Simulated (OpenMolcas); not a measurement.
## Single-point calculation of C₃H₄F₂ (part 1 of 3)

- system: C₃H₄F₂, multiplicity 3
- method: revPBE/6-31G*, UKS (OpenMolcas 26.06)

The geometry is that of the parent species in another charge or spin state. The geometry comes from this level: PBE0-D4/def2-TZVP.

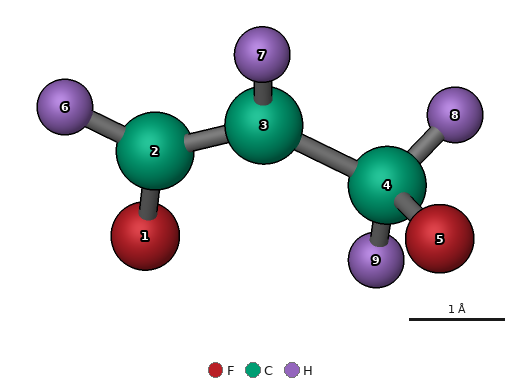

*The structure (ball-and-stick view, seen at a tilt; atoms are numbered from 1 in the order of the input).*

Bond lengths as drawn: C–C 1.32 to 1.48 Å, C–F 1.34 to 1.39 Å and C–H 1.08 to 1.09 Å.

### Results in brief

| quantity | value |
| --- | --- |
| outcome | converged |
| total energy | −316.087167 hartree |
| basis functions | 78 |
| ⟨S²⟩ | 2.006 |
| dipole moment | 1.57 debye |
| hardware | 1 thread of Intel Xeon @ 2.50GHz (Skylake/Cascade Lake), 96 GiB of memory available, shared host |
| wall time | 68 s |
| peak memory | 0.44 GiB |

### Input
```
>>> EXPORT MOLCAS_PRINT=2
&GATEWAY
BasLib = $CurrDir
Coord
9
bohr
F     -3.34727188     1.31562733    -1.44412870
C     -1.43014473    -0.15835905    -2.17091737
C      0.51003708    -0.67160866    -0.68842723
C      0.83053463     0.29328549     1.92638681
F      3.13052030     1.53332378     2.14238251
H     -1.67977755    -0.86681737    -4.07595028
H      1.96985051    -1.89218277    -1.44677432
H      0.84999881    -1.25988041     3.29322572
H     -0.66631743     1.61911734     2.43188855
Basis = 6-31Gs
Group = NoSym
&SEWARD
GridInput
Grid=UltraFine
End of Grid
&SCF
UHF
Spin = 3
KSDFT = revPBE
Thresholds = 1e-10 1e-07 1e-07 1e-05
PrOrbitals = 1 2
```

Run as:
```bash
export MOLCAS_MEM=1860
pymolcas job.inp > job.log
```

### Log
```
--- Start Module: gateway ---

                                              &GATEWAY

                       available to each process: 1.9 GB of memory, 1 thread

 Basis Set     1 Label: F.6-31GS
 Basis set is read from library:.
 basistype.tbl is not found

 Basis Set     2 Label: C.6-31GS
 Basis set is read from library:.
 basistype.tbl is not found

 Basis Set     3 Label: F.6-31GS
 Basis set is read from library:.
 basistype.tbl is not found

 Basis Set     4 Label: H.6-31GS
 Basis set is read from library:.
 basistype.tbl is not found

++    Symmetry information:
      ---------------------

                    Character Table for C1

                             E
                    a        1  x, y, xy, Rz, z, xz, Ry, yz, Rx, I
--

++    Basis set information:
      ----------------------

      Basis set label: F.6-31GS.........

      Electronic valence basis set:
      ------------------
      Associated Effective Charge   9.000000 au
      Associated Actual Charge      9.000000 au
      Nuclear Model: Point charge

      Shell  nPrim  nBasis  Cartesian Spherical Contaminant
         s      10       3        X
         p       4       2        X
         d       1       1                 X

      Basis set label: C.6-31GS.........

      Electronic valence basis set:
      ------------------
      Associated Effective Charge   6.000000 au
      Associated Actual Charge      6.000000 au
      Nuclear Model: Point charge

      Shell  nPrim  nBasis  Cartesian Spherical Contaminant
         s      10       3        X
         p       4       2        X
         d       1       1                 X

      Basis set label: F.6-31GS.........

      Electronic valence basis set:
      ------------------
      Associated Effective Charge   9.000000 au
      Associated Actual Charge      9.000000 au
      Nuclear Model: Point charge

      Shell  nPrim  nBasis  Cartesian Spherical Contaminant
         s      10       3        X
         p       4       2        X
         d       1       1                 X

      Basis set label: H.6-31GS.........

      Electronic valence basis set:
      ------------------
      Associated Effective Charge   1.000000 au
      Associated Actual Charge      1.000000 au
      Nuclear Model: Point charge

      Shell  nPrim  nBasis  Cartesian Spherical Contaminant
         s       4       2        X
--

++    Molecular structure info:
      -------------------------

                    ************************************************
                    **** Cartesian Coordinates / bohr, angstrom ****
                    ************************************************

     Center  Label                x              y              z                     x              y              z
        1      F1              -3.347272       1.315627      -1.444129             -1.771300       0.696200      -0.764200
        2      C2              -1.430145      -0.158359      -2.170917             -0.756800      -0.083800      -1.148800
        3      C3               0.510037      -0.671609      -0.688427              0.269900      -0.355400      -0.364300
        4      C4               0.830535       0.293285       1.926387              0.439500       0.155200       1.019400
        5      F5               3.130520       1.533324       2.142383              1.656600       0.811400       1.133700
        6      H6              -1.679778      -0.866817      -4.075950             -0.888900      -0.458700      -2.156900
        7      H7               1.969851      -1.892183      -1.446774              1.042400      -1.001300      -0.765600
        8      H8               0.849999      -1.259880       3.293226              0.449800      -0.666700       1.742700
        9      H9              -0.666317       1.619117       2.431889             -0.352600       0.856800       1.286900

                    ***************************************
                    *    InterNuclear Distances / bohr    *
                    ***************************************

               1 F1            2 C2            3 C3            4 C4            5 F5            6 H6
    1 F1       0.000000
    2 C2       2.525121        0.000000
    3 C3       4.404432        2.495097        0.000000
    4 C4       5.464396        4.701336        2.805529        0.000000
    5 F5       7.407580        6.501232        4.443213        2.621885        0.000000
    6 H6       3.803957        2.047774        4.038404        6.608748        8.219933        0.000000
    7 H7       6.209818        3.884649        2.048401        4.177622        5.095419        4.613429
    8 H8       6.833217        6.022397        4.039208        2.069046        3.785130        7.801219
    9 H9       4.722619        4.992863        4.045690        2.062505        3.808825        7.039811

               7 H7            8 H8            9 H9
    7 H7       0.000000
    8 H8       4.911362        0.000000
    9 H9       5.858552        3.365969        0.000000

                    *******************************************
                    *    InterNuclear Distances / angstrom    *
                    *******************************************

               1 F1            2 C2            3 C3            4 C4            5 F5            6 H6
    1 F1       0.000000
    2 C2       1.336236        0.000000
    3 C3       2.330725        1.320348        0.000000
    4 C4       2.891634        2.487840        1.484622        0.000000
    5 F5       3.919923        3.440304        2.351247        1.387442        0.000000
    6 H6       2.012967        1.083636        2.137031        3.497199        4.349801        0.000000
    7 H7       3.286094        2.055668        1.083967        2.210703        2.696380        2.441321
    8 H8       3.615982        3.186915        2.137457        1.094892        2.003004        4.128227
    9 H9       2.499102        2.642109        2.140887        1.091431        2.015544        3.725308

               7 H7            8 H8            9 H9
    7 H7       0.000000
    8 H8       2.598981        0.000000
    9 H9       3.100212        1.781194        0.000000

                    **************************************
                    *    Valence Bond Angles / degree    *
                    **************************************
                          Atom centers                 Phi
                      1 F1       2 C2       3 C3       122.64
                      1 F1       2 C2       6 H6       112.16
                      3 C3       2 C2       6 H6       125.20
                      2 C2       3 C3       4 C4       124.88
                      2 C2       3 C3       7 H7       117.18
                      4 C4       3 C3       7 H7       117.94
                      3 C3       4 C4       5 F5       109.86
                      3 C3       4 C4       8 H8       111.01
                      3 C3       4 C4       9 H9       111.51
                      5 F5       4 C4       8 H8       107.00
                      5 F5       4 C4       9 H9       108.21
                      8 H8       4 C4       9 H9       109.12

           ***************************************************************
           *              Valence Dihedral Angles / degree               *
           ***************************************************************
                    Atom centers                       Phi1     Phi2     Theta
           1 F1       2 C2       3 C3       4 C4        122.64   124.88    -0.08
           1 F1       2 C2       3 C3       7 H7        122.64   117.18   179.80
           6 H6       2 C2       3 C3       7 H7        125.20   117.18     0.30
           4 C4       3 C3       2 C2       6 H6        124.88   125.20  -179.58
           2 C2       3 C3       4 C4       5 F5        124.88   109.86  -124.73
           2 C2       3 C3       4 C4       8 H8        124.88   111.01   117.13
           2 C2       3 C3       4 C4       9 H9        124.88   111.51    -4.77
           7 H7       3 C3       4 C4       8 H8        117.94   111.01   -62.76
           7 H7       3 C3       4 C4       9 H9        117.94   111.51   175.34
           5 F5       4 C4       3 C3       7 H7        109.86   117.94    55.39
--

            Nuclear Potential Energy            168.44255220 au

--- Stop Module: gateway /rc=_RC_ALL_IS_WELL_ ---

--- Start Module: seward ---

                                              &SEWARD

                       available to each process: 1.9 GB of memory, 1 thread

               SEWARD will generate:
                  Multipole Moment integrals up to order  2
                  Kinetic Energy integrals
                  Nuclear Attraction integrals (point charge)
                  One-Electron Hamiltonian integrals
                  Velocity integrals
                  Orbital angular momentum around ( -0.0604   0.5801   0.0291 )
                  Velocity quadrupole around ( -0.0604   0.5801   0.0291 )
                  Two-Electron Repulsion integrals

                   Integrals are discarded if absolute value <: 1.00E-14
                   Integral cutoff threshold is set to       <: 1.00E-16

            Nuclear Potential Energy            168.44255220 au

      Basis set specifications :
      Symmetry species         a
      Basis functions           78

--- Stop Module: seward /rc=_RC_ALL_IS_WELL_ ---
--- Module seward spent 2 seconds ---

--- Start Module: scf ---

                                                &SCF

                       available to each process: 1.9 GB of memory, 1 thread

++    Input section:
      --------------

      Header of the integral files:

      Cartesian coordinates in angstrom:
      -----------------------------------------------------
      No.  Label        X            Y            Z
      -----------------------------------------------------
       1   F1        -1.77130000   0.69620000  -0.76420000
       2   C2        -0.75680000  -0.08380000  -1.14880000
       3   C3         0.26990000  -0.35540000  -0.36430000
       4   C4         0.43950000   0.15520000   1.01940000
       5   F5         1.65660000   0.81140000   1.13370000
       6   H6        -0.88890000  -0.45870000  -2.15690000
       7   H7         1.04240000  -1.00130000  -0.76560000
       8   H8         0.44980000  -0.66670000   1.74270000
       9   H9        -0.35260000   0.85680000   1.28690000
      -----------------------------------------------------
      Nuclear repulsion energy =  168.44255220
--

++    Orbital specifications:
      -----------------------

      Symmetry species               1
                                     a
      Frozen orbitals                0
      Start temperature = 0.500
      End temperature   = 0.010
      Temperature Factor= 0.460
      Deleted orbitals               0
      Total number of orbitals      78
      Number of basis functions     78
--

      Molecular charge                           0.000

      Numerical integration parameters
      --------------------------------
      Radial quadrature type:                         MHL
      Size of radial grid:                            99
      Lebedev angular grid:                           41
      Angular grid pruned with the crowding factor:  1.00E+10
                                 and fading factor:  1.00E+01
      Screening threshold for integral computation:   1.00E-11
      Radial quadrature accuracy:                     1.00E-25
      Maximum batch size:                             128
      AO values are stored on disk
      The same grid will be used for all iterations.

      DFT functional specifications
      -----------------------------
      Using Libxc version: 6.2.2
      Please cite the following reference:
      S. Lehtola, C. Steigemann, M. J.T. Oliveira, and M. A.L. Marques.,  SoftwareX 7, 1–5 (2018) doi:10.1016/j.softx.2017.11.002

      * Revised PBE from Zhang & Yang
        - Y. Zhang and W. Yang.,  Phys. Rev. Lett. 80, 890 (1998) doi:10.1103/PhysRevLett.80.890
      * Perdew, Burke & Ernzerhof
        - J. P. Perdew, K. Burke, and M. Ernzerhof.,  Phys. Rev. Lett. 77, 3865 (1996) doi:10.1103/PhysRevLett.77.3865
        - J. P. Perdew, K. Burke, and M. Ernzerhof.,  Phys. Rev. Lett. 78, 1396 (1997) doi:10.1103/PhysRevLett.78.1396

++    Optimization specifications:
      ----------------------------

      SCF Algorithm: Conventional USCF
      D(i)-D(i-1) density differences are used
      Number of density matrices in core                 5
      Maximum number of NDDO SCF iterations            400
      Maximum number of HF SCF iterations              400
      Threshold for SCF energy change             1.00E-10
      Threshold for density matrix                1.00E-07
      Threshold for Fock matrix                   1.00E-07
      Threshold for linear dependence             1.00E-09
      Threshold at which DIIS is turned on        1.50E-01
      Maximum depth in the DIIS procedure                5
      Maximum depth in the BFGS Hessian update          30
      Threshold at which QNR/C2DIIS is turned on  7.50E-02
      Threshold for Norm(delta) (QNR/C2DIIS)      1.00E-05
      All orbitals punched on: UHFORB
--

      Input vectors read from INPORB
      Orbital file label: *Guess orbitals

++ Convergence information
                               UHF REVPBE     iterations: Energy and convergence statistics

Iter     Tot. REVPBE     One-elec.       Two-elec.     Energy      Max Dij or  Max Fij      DNorm      TNorm      AccCon     Time
         Energy          Energy          Energy        Change      Delta Norm                                                in Sec.
   1  -309.758539011  -796.130125020   317.929033807   0.00E+00    1.53E-01*   8.12E-01*    9.67E+00   1.46E+02   None         5.
   2  -309.527990011  -806.552227623   328.581685409   2.31E-01*   2.88E-01*   2.10E-01*    2.22E+01   1.45E+02   EDIIS        2.
   3  -313.548477890  -800.107534478   318.116504385  -4.02E+00*   2.74E-01*   2.47E-01*    8.83E+00   1.47E+02   EDIIS        2.
   4  -314.302666098  -812.363650374   329.618432074  -7.54E-01*   1.45E-01*   2.15E-01*    9.98E+00   1.47E+02   EDIIS        2.
   5  -315.607413464  -805.879257369   321.829291703  -1.30E+00*   4.99E-01*   1.99E-01*    4.95E+00   1.47E+02   EDIIS        2.
   6  -315.090362302  -807.539489227   324.006574723   5.17E-01*   2.54E-01*   1.41E-01*    4.14E+00   1.47E+02   EDIIS        3.
   7  -315.831423040  -809.692073980   325.418098738  -7.41E-01*   3.55E-01*   9.40E-02*    2.30E+00   1.47E+02   EDIIS        3.
   8  -315.919460772  -806.288667040   321.926654065  -8.80E-02*   2.39E-01*   6.94E-02*    1.69E+00   1.47E+02   EDIIS        2.
   9  -316.061765010  -808.029617940   323.525300727  -1.42E-01*   2.71E-01*   3.62E-02*    1.18E+00   1.47E+02   EDIIS        2.
  10  -316.051881440  -807.927913423   323.433479780   9.88E-03*   8.22E-02*   2.67E-02*    7.93E-01   1.47E+02   EDIIS        2.

       Fermi aufbau procedure completed!
      nOcc(alpha)=   21
      nOcc(beta) =   19

  11  -316.081778362  -807.478374276   322.954043711  -2.99E-02*   1.90E-01*   2.47E-02*    3.16E-01   1.47E+02   c2DIIS       2.
  12  -316.060924055  -808.683505479   324.180029222   2.09E-02*   2.75E-02*   1.40E-02*    5.77E-01   1.47E+02   c2DIIS       3.
  13  -316.087100235  -807.870429970   323.340777532  -2.62E-02*   4.03E-02*   2.60E-03*    6.22E-02   1.47E+02   QNRc2DIIS    2.
  14  -316.086973186  -807.809493039   323.279967650   1.27E-04*   2.30E-02*   4.12E-03*    6.50E-02   1.47E+02   QNRc2DIIS    2.
  15  -316.087162046  -807.863849325   323.334135077  -1.89E-04*   3.77E-03*   4.72E-04*    3.70E-02   1.47E+02   QNRc2DIIS    2.
  16  -316.087166630  -807.854014375   323.324295542  -4.58E-06*   8.16E-04*   4.45E-05*    6.08E-03   1.47E+02   QNRc2DIIS    3.
  17  -316.087166668  -807.853475646   323.323756776  -3.75E-08*   3.92E-04*   3.64E-05*    1.76E-03   1.47E+02   QNRc2DIIS    2.
  18  -316.087166720  -807.854072259   323.324353337  -5.20E-08*   1.54E-04*   1.13E-05*    6.41E-04   1.47E+02   QNRc2DIIS    2.
  19  -316.087166722  -807.853769954   323.324051030  -1.65E-09*   8.00E-05*   8.58E-06*    2.73E-04   1.47E+02   QNRc2DIIS    2.
  20  -316.087166723  -807.853865573   323.324146648  -1.17E-09*   3.29E-05*   2.33E-06*    1.25E-04   1.47E+02   QNRc2DIIS    2.
  21  -316.087166723  -807.853913736   323.324194811  -2.16E-10*   6.55E-06    4.61E-07*    5.91E-05   1.47E+02   QNRc2DIIS    2.
  22  -316.087166723  -807.853860050   323.324141125  -2.50E-12    2.95E-06    3.70E-07*    1.22E-05   1.47E+02   QNRc2DIIS    2.
  23  -316.087166723  -807.853887668   323.324168742  -3.07E-12    5.37E-07    3.18E-08     5.95E-06   1.47E+02   QNRc2DIIS    3.

       Convergence after  23 Iterations
--

 *****************************************************************************************************************************
 *                                             SCF/KS-DFT Program, Final results                                             *
 *                                                       Final Results                                                       *
 *****************************************************************************************************************************
```
